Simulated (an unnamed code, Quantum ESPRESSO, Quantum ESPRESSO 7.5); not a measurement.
# Charging Ag(111), 5 layers

How does the Fermi level of Ag(111), 5 layers move as charge is added against a counter-electrode?

Main program and level: Quantum ESPRESSO 7.5; plane-wave DFT, PBE, GBRV ultrasoft pseudopotentials (geometry by the unnamed code with PAW datasets; geometry under PBE).

**Measured values to reproduce.**

“Anisotropic work function of elemental crystals” (2019, arxiv:1902.07811) quotes from earlier work for Ag (clean (111) face): work function (clean (111) face) 4.53 eV.

### 1. Set-up

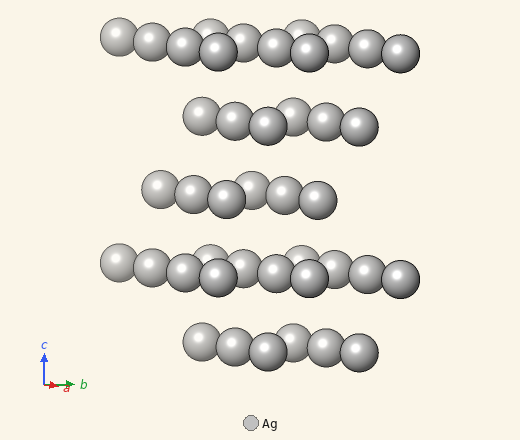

Start, viewed from the side, with the c axis up; silver light grey. 3×2×1 cells are drawn. Some periodic images of atoms are drawn too.

The cell holds 5 atoms: 5 Ag. Cell: a = 2.892 Å, b = 2.892 Å, c = 24.445 Å, α = 90.0°, β = 90.0°, γ = 60.0°. It derives from Ag. Vacuum lies along c.

### 2. Relaxation with the unnamed code

The geometry comes first, from a plane-wave PAW code, so that the later runs on this slab share one structure.

Input file input.yaml:

```yaml
crystal:
  lattice:
    - [2.8920667351, 0.0, 0.0]
    - [1.4460333675, 2.504603262, 0.0]
    - [0.0, 0.0, 24.4454504039]
  atoms:
    - { symbol: Ag, position: [0.6666666667, 0.6666666667, 0.3068055559] }
    - { symbol: Ag, position: [0.0, 0.0, 0.4034027779] }
    - { symbol: Ag, position: [0.3333333333, 0.3333333333, 0.5] }
    - { symbol: Ag, position: [0.6666666667, 0.6666666667, 0.5965972221] }
    - { symbol: Ag, position: [0.0, 0.0, 0.6931944441] }
kpoints:
  mp_grid: { grid: [12, 12, 1] }
hamiltonian:
  xc: pbe
scf:
  occupations: { method: fermi_dirac, width: 0.1 }
  convergence: { dr2_threshold: 1.0e-08 }
efield:
  axis: 3
  dipole_correction: true
  ramp_position: 0.97
  ramp_width: 0.04
relax:
  f_tol: 0.01
  constraints: [{ sites: [0, 1, 2] }]
output:
  write_potential: true
  write_density: true
  volumetric_format: npy
```

Command:

```
dft run input.yaml --threads 4 --pin off --max-ram 8192MiB --backend cpu --events-out ev --progress --plain --runs-dir out
```

Numbers of over 12 decimals in the logs are rounded to 6 here.

Output:

```text
Engine: dft, aarch64-unknown-linux-gnu
Pseudopotentials: kind: paw
Pseudopotential: Ag, paw, valence charge 19, recommended cutoff 420 eV (normal), Ag.paw
Functional definition: PBE
  parameter kappa = 0.804
  parameter beta = 0.066725
  exchange = pbe_x(kappa = kappa, mu = beta*pi^2/3)
  correlation = pbe_c(beta = beta)
Crystal: 5 atoms, lattice volume = 177.070 Å³
Basis set: ecut = 420 eV, 3441 PW (Γ), exchange–correlation on 40×40×360 points (8 copies of the dense FFT grid, shifted against one another)
Bands: 57, of which v1, the nominal top of the filled ones, is band 48 counted from 1 (47 counted from 0)
Symmetry: 6 space group operations
k-points: 19 of 144 (time reversal used)
Non-local potential: Ag, projectors of the file, l = 0: 3, l = 1: 2, l = 2: 2, l = 3: 1
PAW form: soft (Blöchl's): semilocal exchange-correlation on the pseudo side does not see the compensation charge
PAW one-centre angular grid: Ag, 590 points (default); XC on 64 Gauss nodes
Initial density: superposition of atomic densities (neutral atoms: chi_scale 0, normalization atom), corrected by the library's trained network
Initial wavefunctions: pseudopotential atomic-orbital guess
Functional: x = pbe(κ = 0.804, μ = 0.219515), c = pbe(β = 0.066725)
SCF iter   1: F=—  HF=-37952.057844 eV  |F-HF|=—  |Δ(HF+E_count)|=         —  Δρ=1.34e-3  dr2=2.93e-2  ethr=1.77e-3  p=0.000 e·Å  D=2.26e-4 V/Å  ΔV_dip=-0.01 eV  dr2_dipole=1.59e-5  V_vac-E_F(+/−)=4.43/4.44 eV  ⟨swp⟩=7.2  Hψ=4332  notcnv=0  defer=20
efield: sawtooth ramp at fractional position 0.9700 (set: `efield.ramp_position`, or a place that a band, a saddle search or an elastic batch's reference lends), width 0.0400; the density the first Hamiltonian is built on has a dipole p = 0.000 e·Å; the dipole correction subtracts the counter field D = 2.26e-4 V/Å, which shifts the + side's vacuum level by -0.01 eV against the − side's; the planar-averaged density in the ramp window peaks in size at 2.3e-5 e/Å³
preconditioner: auto → LDOS  [metal: Δε(μ)=0.091 eV  Ē_g=9.491 eV  σ=0.100 eV  W_gap=0.22  n_scr=18 (ndim 8)  ℏωp=20.7 eV  f_vac=0.484  D(μ)=1.75/eV (n_scr^D=10)  β→1.0]
SCF iter   2: F=—  HF=-37952.061557 eV  |F-HF|=—  |Δ(HF+E_count)|=   3.71e-3  Δρ=9.56e-4  dr2=1.86e-3  ethr=3.09e-5  p=-0.000 e·Å  D=-9.67e-6 V/Å  ΔV_dip=0.00 eV  dr2_dipole=1.79e-7  V_vac-E_F(+/−)=4.48/4.48 eV  ⟨swp⟩=2.5  Hψ=2198  notcnv=0  defer=28
SCF iter   3: F=—  HF=-37952.061395 eV  |F-HF|=—  |Δ(HF+E_count)|=   1.61e-4  Δρ=7.86e-4  dr2=1.17e-3  ethr=1.96e-6  p=0.000 e·Å  D=8.14e-6 V/Å  ΔV_dip=-0.00 eV  dr2_dipole=2.41e-8  V_vac-E_F(+/−)=4.48/4.48 eV  ⟨swp⟩=2.1  Hψ=2005  notcnv=0  defer=28
SCF iter   4: F=—  HF=-37952.061150 eV  |F-HF|=—  |Δ(HF+E_count)|=   2.45e-4  Δρ=1.96e-4  dr2=1.15e-4  ethr=1.23e-6  p=0.000 e·Å  D=6.97e-6 V/Å  ΔV_dip=-0.00 eV  dr2_dipole=2.48e-8  V_vac-E_F(+/−)=4.48/4.48 eV  ⟨swp⟩=2.1  Hψ=1547  notcnv=0  defer=28
SCF iter   5: F=—  HF=-37952.061130 eV  |F-HF|=—  |Δ(HF+E_count)|=   1.98e-5  Δρ=6.64e-5  dr2=8.12e-6  ethr=1.21e-7  p=0.000 e·Å  D=8.75e-7 V/Å  ΔV_dip=-0.00 eV  dr2_dipole=1.31e-11  V_vac-E_F(+/−)=4.48/4.48 eV  ⟨swp⟩=2.0  Hψ=1543  notcnv=0  defer=28
SCF iter   6: F=—  HF=-37952.061110 eV  |F-HF|=—  |Δ(HF+E_count)|=   2.09e-5  Δρ=1.06e-5  dr2=2.57e-7  ethr=8.55e-9  p=0.000 e·Å  D=8.12e-7 V/Å  ΔV_dip=-0.00 eV  dr2_dipole=9.10e-13  V_vac-E_F(+/−)=4.48/4.48 eV  ⟨swp⟩=2.1  Hψ=1812  notcnv=0  defer=28
SCF iter   7: F=—  HF=-37952.061110 eV  |F-HF|=—  |Δ(HF+E_count)|=   6.83e-9  Δρ=2.94e-6  dr2=4.75e-8  ethr=2.70e-10  p=0.000 e·Å  D=9.08e-7 V/Å  ΔV_dip=-0.00 eV  dr2_dipole=8.58e-12  V_vac-E_F(+/−)=4.48/4.48 eV  ⟨swp⟩=2.4  Hψ=1879  notcnv=0  defer=28
SCF iter   8: F=-37952.061110 eV  HF=-37952.061110 eV  |F-HF|=1.49e-9  |Δ(HF+E_count)|=   9.42e-9  Δρ=1.49e-6  dr2=3.40e-9  ethr=1.05e-11  p=0.000 e·Å  D=9.13e-7 V/Å  ΔV_dip=-0.00 eV  dr2_dipole=5.13e-13  V_vac-E_F(+/−)=4.48/4.48 eV  ⟨swp⟩=8.9  Hψ=6542  notcnv=0
SCF 1 converged in 8 iterations: F = -37952.061110 eV  dr2 = 3.40e-9
  greatest PAW one-centre occupation: 1.000 electrons in one spin orbital (limit 2), on the Ag atom at site 2 (counted from 0), in its partial waves of l = 0
relax step   1: F+E_penalty+E_count = -37952.06110960 eV  Δ(F+E_penalty+E_count) = +0.000e0 eV  max|allowed force component| = 1.719e-1 eV/Å  Δτ_max = 0.0000 Å  (8 SCF iters, accepted)
Initial density: handed on by an earlier stage of this run
Initial wavefunctions: those handed on with the density
iter 1 solved again at ethr=2.60e-5 eV; its pass at ethr=3.10e-3 eV (dr2=2.47e-2 eV) is discarded
SCF iter   1: F=—  HF=-37952.073831 eV  |F-HF|=—  |Δ(HF+E_count)|=         —  Δρ=3.40e-3  dr2=1.92e-2  ethr=2.60e-5  p=0.000 e·Å  D=1.50e-6 V/Å  ΔV_dip=-0.00 eV  dr2_dipole=1.06e-4  V_vac-E_F(+/−)=4.49/4.49 eV  ⟨swp⟩=2.0  Hψ=4217  notcnv=0  defer=47
efield: sawtooth ramp at fractional position 0.9700 (set: `efield.ramp_position`, or a place that a band, a saddle search or an elastic batch's reference lends), width 0.0400; the density the first Hamiltonian is built on has a dipole p = 0.000 e·Å; the dipole correction subtracts the counter field D = 1.50e-6 V/Å, which shifts the + side's vacuum level by -0.00 eV against the − side's; the planar-averaged density in the ramp window peaks in size at 1.4e-6 e/Å³
preconditioner: auto → LDOS  [metal: Δε(μ)=0.148 eV  Ē_g=9.379 eV  σ=0.100 eV  W_gap=0.35  n_scr=18 (ndim 8)  ℏωp=20.7 eV  f_vac=0.479  D(μ)=1.83/eV (n_scr^D=10)  β→1.0]
SCF iter   2: F=—  HF=-37952.073013 eV  |F-HF|=—  |Δ(HF+E_count)|=   8.18e-4  Δρ=2.76e-3  dr2=2.80e-2  ethr=2.02e-5  p=0.001 e·Å  D=1.03e-3 V/Å  ΔV_dip=-0.03 eV  dr2_dipole=4.94e-3  V_vac-E_F(+/−)=4.46/4.48 eV  ⟨swp⟩=2.0  Hψ=1916  notcnv=0  defer=47
SCF iter   3: F=—  HF=-37952.067761 eV  |F-HF|=—  |Δ(HF+E_count)|=   5.25e-3  Δρ=4.82e-4  dr2=1.69e-3  ethr=2.02e-5  p=-0.001 e·Å  D=-1.04e-3 V/Å  ΔV_dip=0.03 eV  dr2_dipole=6.39e-4  V_vac-E_F(+/−)=4.51/4.48 eV  ⟨swp⟩=2.1  Hψ=1689  notcnv=0  defer=47
SCF iter   4: F=—  HF=-37952.067887 eV  |F-HF|=—  |Δ(HF+E_count)|=   1.26e-4  Δρ=6.38e-4  dr2=7.44e-4  ethr=1.78e-6  p=-0.001 e·Å  D=-1.47e-3 V/Å  ΔV_dip=0.04 eV  dr2_dipole=8.53e-6  V_vac-E_F(+/−)=4.52/4.48 eV  ⟨swp⟩=2.0  Hψ=1930  notcnv=0  defer=47
SCF iter   5: F=—  HF=-37952.067687 eV  |F-HF|=—  |Δ(HF+E_count)|=   2.00e-4  Δρ=8.14e-5  dr2=1.38e-5  ethr=7.84e-7  p=-0.002 e·Å  D=-1.92e-3 V/Å  ΔV_dip=0.05 eV  dr2_dipole=3.47e-6  V_vac-E_F(+/−)=4.53/4.48 eV  ⟨swp⟩=2.0  Hψ=1911  notcnv=0  defer=47
SCF iter   6: F=—  HF=-37952.067702 eV  |F-HF|=—  |Δ(HF+E_count)|=   1.53e-5  Δρ=1.87e-5  dr2=6.36e-7  ethr=1.45e-8  p=-0.002 e·Å  D=-1.97e-3 V/Å  ΔV_dip=0.05 eV  dr2_dipole=1.56e-7  V_vac-E_F(+/−)=4.53/4.48 eV  ⟨swp⟩=2.4  Hψ=1906  notcnv=0  defer=47
SCF iter   7: F=—  HF=-37952.067707 eV  |F-HF|=—  |Δ(HF+E_count)|=   4.79e-6  Δρ=4.97e-6  dr2=4.17e-8  ethr=6.70e-10  p=-0.002 e·Å  D=-1.99e-3 V/Å  ΔV_dip=0.05 eV  dr2_dipole=7.51e-9  V_vac-E_F(+/−)=4.53/4.48 eV  ⟨swp⟩=2.2  Hψ=1613  notcnv=0  defer=48
SCF iter   8: F=-37952.067707 eV  HF=-37952.067707 eV  |F-HF|=5.20e-9  |Δ(HF+E_count)|=   6.08e-8  Δρ=1.52e-6  dr2=5.39e-9  ethr=1.05e-11  p=-0.002 e·Å  D=-2.00e-3 V/Å  ΔV_dip=0.05 eV  dr2_dipole=5.27e-11  V_vac-E_F(+/−)=4.53/4.48 eV  ⟨swp⟩=8.9  Hψ=6601  notcnv=0
SCF 2 converged in 8 iterations: F = -37952.067707 eV  dr2 = 5.39e-9
relax step   2: F+E_penalty+E_count = -37952.06770687 eV  Δ(F+E_penalty+E_count) = -6.597e-3 eV  max|allowed force component| = 5.078e-2 eV/Å  Δτ_max = 0.1570 Å  (8 SCF iters, accepted)
SCF iter   1: F=—  HF=-37952.069893 eV  |F-HF|=—  |Δ(HF+E_count)|=         —  Δρ=1.14e-3  dr2=2.35e-3  ethr=2.14e-5  p=-0.002 e·Å  D=-2.00e-3 V/Å  ΔV_dip=0.05 eV  dr2_dipole=1.05e-4  V_vac-E_F(+/−)=4.53/4.48 eV  ⟨swp⟩=4.2  Hψ=2499  notcnv=0  defer=50
efield: sawtooth ramp at fractional position 0.9700 (set: `efield.ramp_position`, or a place that a band, a saddle search or an elastic batch's reference lends), width 0.0400; the density the first Hamiltonian is built on has a dipole p = -0.002 e·Å; the dipole correction subtracts the counter field D = -2.00e-3 V/Å, which shifts the + side's vacuum level by +0.05 eV against the − side's; the planar-averaged density in the ramp window peaks in size at 1.0e-6 e/Å³
preconditioner: auto → LDOS  [metal: Δε(μ)=0.120 eV  Ē_g=9.405 eV  σ=0.100 eV  W_gap=0.29  n_scr=18 (ndim 8)  ℏωp=20.7 eV  f_vac=0.480  D(μ)=1.82/eV (n_scr^D=10)  β→1.0]
SCF iter   2: F=—  HF=-37952.069799 eV  |F-HF|=—  |Δ(HF+E_count)|=   9.32e-5  Δρ=1.03e-3  dr2=3.26e-3  ethr=2.48e-6  p=-0.002 e·Å  D=-2.50e-3 V/Å  ΔV_dip=0.06 eV  dr2_dipole=2.03e-4  V_vac-E_F(+/−)=4.54/4.48 eV  ⟨swp⟩=2.5  Hψ=2221  notcnv=0  defer=50
SCF iter   3: F=—  HF=-37952.069137 eV  |F-HF|=—  |Δ(HF+E_count)|=   6.63e-4  Δρ=1.94e-4  dr2=1.25e-4  ethr=2.48e-6  p=-0.002 e·Å  D=-1.71e-3 V/Å  ΔV_dip=0.04 eV  dr2_dipole=1.36e-5  V_vac-E_F(+/−)=4.52/4.48 eV  ⟨swp⟩=2.0  Hψ=1700  notcnv=0  defer=50
SCF iter   4: F=—  HF=-37952.069146 eV  |F-HF|=—  |Δ(HF+E_count)|=   9.82e-6  Δρ=2.07e-4  dr2=6.68e-5  ethr=1.32e-7  p=-0.002 e·Å  D=-1.63e-3 V/Å  ΔV_dip=0.04 eV  dr2_dipole=1.30e-6  V_vac-E_F(+/−)=4.52/4.48 eV  ⟨swp⟩=2.4  Hψ=1884  notcnv=0  defer=50
SCF iter   5: F=—  HF=-37952.069109 eV  |F-HF|=—  |Δ(HF+E_count)|=   3.72e-5  Δρ=1.76e-5  dr2=1.79e-6  ethr=7.03e-8  p=-0.001 e·Å  D=-1.52e-3 V/Å  ΔV_dip=0.04 eV  dr2_dipole=9.35e-7  V_vac-E_F(+/−)=4.52/4.48 eV  ⟨swp⟩=2.0  Hψ=1859  notcnv=0  defer=50
SCF iter   6: F=—  HF=-37952.069132 eV  |F-HF|=—  |Δ(HF+E_count)|=   2.26e-5  Δρ=6.64e-6  dr2=1.38e-7  ethr=1.88e-9  p=-0.001 e·Å  D=-1.49e-3 V/Å  ΔV_dip=0.04 eV  dr2_dipole=8.38e-8  V_vac-E_F(+/−)=4.52/4.48 eV  ⟨swp⟩=2.0  Hψ=1531  notcnv=0  defer=50
SCF iter   7: F=—  HF=-37952.069132 eV  |F-HF|=—  |Δ(HF+E_count)|=   7.85e-8  Δρ=2.24e-6  dr2=1.54e-8  ethr=1.45e-10  p=-0.001 e·Å  D=-1.47e-3 V/Å  ΔV_dip=0.04 eV  dr2_dipole=2.32e-10  V_vac-E_F(+/−)=4.52/4.48 eV  ⟨swp⟩=2.0  Hψ=1553  notcnv=0  defer=50
SCF iter   8: F=-37952.069132 eV  HF=-37952.069132 eV  |F-HF|=7.71e-10  |Δ(HF+E_count)|=   1.57e-9  Δρ=6.25e-7  dr2=6.36e-10  ethr=1.05e-11  p=-0.001 e·Å  D=-1.47e-3 V/Å  ΔV_dip=0.04 eV  dr2_dipole=4.15e-12  V_vac-E_F(+/−)=4.52/4.48 eV  ⟨swp⟩=8.2  Hψ=6336  notcnv=0
SCF 3 converged in 8 iterations: F = -37952.069132 eV  dr2 = 6.36e-10
relax step   3: F+E_penalty+E_count = -37952.06913192 eV  Δ(F+E_penalty+E_count) = -1.425e-3 eV  max|allowed force component| = 7.291e-3 eV/Å  Δτ_max = 0.0489 Å  (8 SCF iters, accepted)
NSCF: frozen V_eff on 19 k-points
the band table was solved once a step of the walk had ended and its energy, with any forces and stress, was formed, with the checks that follow a solve (5368 applications of the Hamiltonian). They found nothing against the state; the energy, forces and stress were not computed again (output.eigenvalues in the input reference)
WARN: The output density's exchange-correlation potential varies sharply where the density is thin. Do not read a vacuum level from v_tot or v_xc, or from such a field of the output density. On a cell that repeats whose density bears no net charge and no dipole along the vacuum's axis use v_es (v_loc + v_h of the components); under efield.dipole_correction with no amplitude use v_es + v_field, which holds any externa [...]
SCF converged after 8 iterations
Free energy (F): -37952.069132 eV
Harris-Foulkes:  -37952.069132 eV  (|F-HF|=7.71e-10)
Internal energy: -37952.009152 eV  (E = F + TS)
E sigma→0 (E₀):  -37952.039142 eV
Entropy (-TS):   -0.059980 eV (-11.996 meV/atom)
Fermi energy:    6.043343 eV
Dipole field:    D = -0.001476 V/Å  (p = -0.001444 e·Å, saw-weighted, corrected)
Work function:   Φ+ = 4.5162 eV   Φ− = 4.4801 eV
Levels:          The Fermi level and band energies are counted from a zero that moves with the ramp; work functions are not
--- Per-component energies (eV) ---
  E_band       = -2231.447305
  E_kinetic    = 2636.538246
  E_local      = -134950.400849  (includes V_loc(G=0)·N_el)
  E_nonlocal   = 400.644087
  E_hartree    = 66456.939188
  E_xc         = -923.271716
  E_vxc        = -1172.924349  (∫ρ·V_xc dr)
  E_paw        = -19510.949850  (= ΣΔE_a)
  E_vpaw       = -2059.225484  (= ΣTr[D̂ρ^β])
  E_aug_tail   = 0.001632  (compensation charges beyond the density's cutoff)
  E_efield     = 0.000001  (sawtooth field / dipole correction)
  E_vefield    = 0.038450  (∫n·V_field dr)
  E_ewald      = 47938.490109
  E_smearing   = -0.059980  (= −TS)
  E_closure    = -0.000000  (closes the sum)
  Σ components = -37952.069132   (vs F -37952.069132, Δ=0.00e0)
--- Forces (eV/Å), atoms counted from 1 ---
  atom   1  Ag     0.00000000    -0.00000000    -0.17329656
  atom   2  Ag    -0.00000000     0.00000000     0.05145531
  atom   3  Ag    -0.00000000    -0.00000000     0.11747492
  atom   4  Ag     0.00000000    -0.00000000     0.00729126
  atom   5  Ag     0.00000000     0.00000000    -0.00293221
  max |Σ_I F_I| component: 7.28e-6 eV/Å
--- Band table (eV; the first three rows and the last of 19) ---
  k-point 0: bands = [... 44 lower, 2.8901, 2.8901, 3.0674, 3.0674, 3.2828, 5.3245, 6.1974, 9.9664, ... 5 higher]
  k-point 1: bands = [... 44 lower, 2.7463, 2.8864, 2.8910, 3.0740, 3.7907, 5.6153, 6.6070, 10.1013, ... 5 higher]
  k-point 2: bands = [... 44 lower, 2.6434, 2.8907, 3.0900, 3.1884, 4.4844, 6.3147, 7.6065, 10.5034, ... 5 higher]
  k-point 18: bands = [... 44 lower, 3.0099, 9.4232, 9.4418, 9.5567, 10.0018, 10.1883, 10.2100, 11.0740, ... 5 higher]
--- Relaxed structure (3 steps of the walk, 3 accepted, 0 SCFs on fresh bases) ---
  F+E_penalty+E_count = -37952.06913192 eV   max|allowed force component| = 7.291e-3 eV/Å
  atoms:
    - { symbol: Ag, position: [0.666667, 0.666667, 0.3068055559] }
    - { symbol: Ag, position: [0.0, 0.0, 0.4034027779] }
    - { symbol: Ag, position: [0.333333, 0.333333, 0.5] }
    - { symbol: Ag, position: [0.666667, 0.666667, 0.598253] }
    - { symbol: Ag, position: [-5.8475972873932e-19, -2.1403691582867764e-19, 0.697617] }
```

It took 14 s on 4 threads of Arm Neoverse V1, shared host; peak memory 0.56 GiB; 56 s of CPU time.

Step by step:

```csv
step,energy less that of the first step (eV),largest force component (eV/Å)
1,0.0000,0.1719
2,-0.0066,0.0508
3,-0.0080,0.0073
```

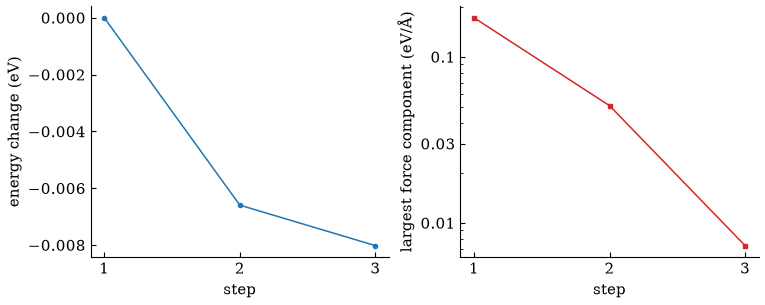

Energy and largest force along the relaxation.

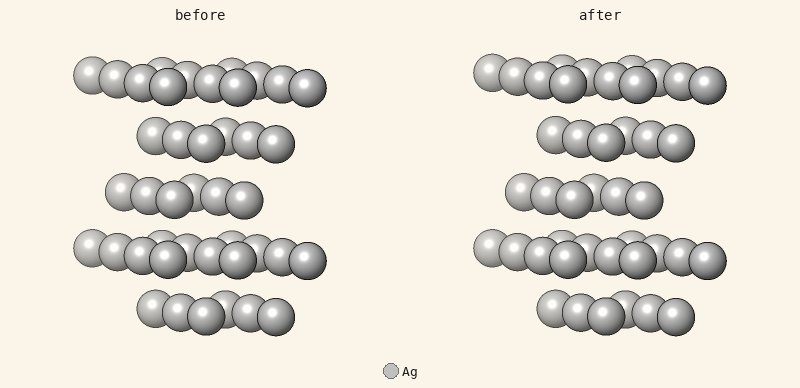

The structure before and after the relaxation, drawn at the same scale.

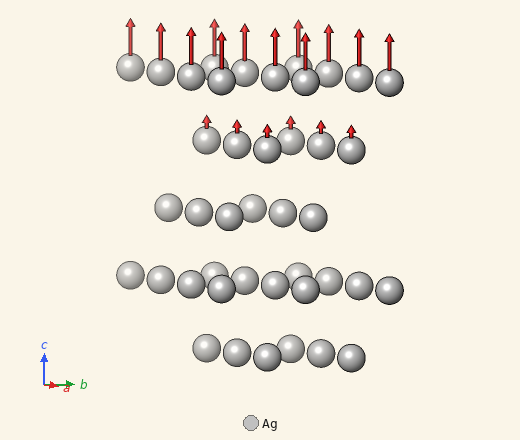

Displacements in the relaxation, exaggerated; the longest in the cell stands for 0.11 Å. 3×2×1 cells are drawn. Some periodic images of atoms are drawn too.

The atoms that moved most (Å):

```csv
atom,dx,dy,dz,length
Ag5,0.000,0.000,0.108,0.108
Ag4,0.000,0.000,0.040,0.040
```

Final coordinates:

```cif
data_structure
_symmetry_space_group_name_H-M 'P 1'
_symmetry_Int_Tables_number 1
_cell_length_a 2.8921
_cell_length_b 2.8921
_cell_length_c 24.4455
_cell_angle_alpha 90.000
_cell_angle_beta 90.000
_cell_angle_gamma 60.000
_cell_volume 177.07
loop_
_atom_site_label
_atom_site_type_symbol
_atom_site_fract_x
_atom_site_fract_y
_atom_site_fract_z
_atom_site_occupancy
Ag1 Ag 0.66667 0.66667 0.30681 1
Ag2 Ag 0.00000 0.00000 0.40340 1
Ag3 Ag 0.33333 0.33333 0.50000 1
Ag4 Ag 0.66667 0.66667 0.59825 1
Ag5 Ag 0.00000 0.00000 0.69762 1
```

The relaxation lowers the energy by 2 meV an atom. Held were the atoms numbered 1, 2 and 3; the forces quoted are those on the free ones.

Read from the output:

| Item | Value |
| --- | --- |
| free energy | -37952.0691 eV |
| energy at zero smearing | -37952.0391 eV |
| smearing term TS | 0.05998 eV |
| Fermi energy | 6.043 eV |
| symmetry operations | 6 |
| work function of the upper face | 4.516 eV |
| work function of the lower face | 4.480 eV |
| dipole along the normal | -0.001444 e·Å |

[end of part 1 of 5]

[Logs are printed without paths, hosts, clocks, repeated set-up lines and the standing remarks that a program may print on its own settings, such as how far it seeks lower states.]

[Hosts, paths, dates, database ids (printed as entryN), source tags and the programs' standing remarks are cut or masked in the printed files.]

[Maps of the electrostatic potential energy from the unnamed code leave out the sawtooth potential of an applied field or a dipole correction, so their vacuum need not be flat; planar profiles and work functions include it.]
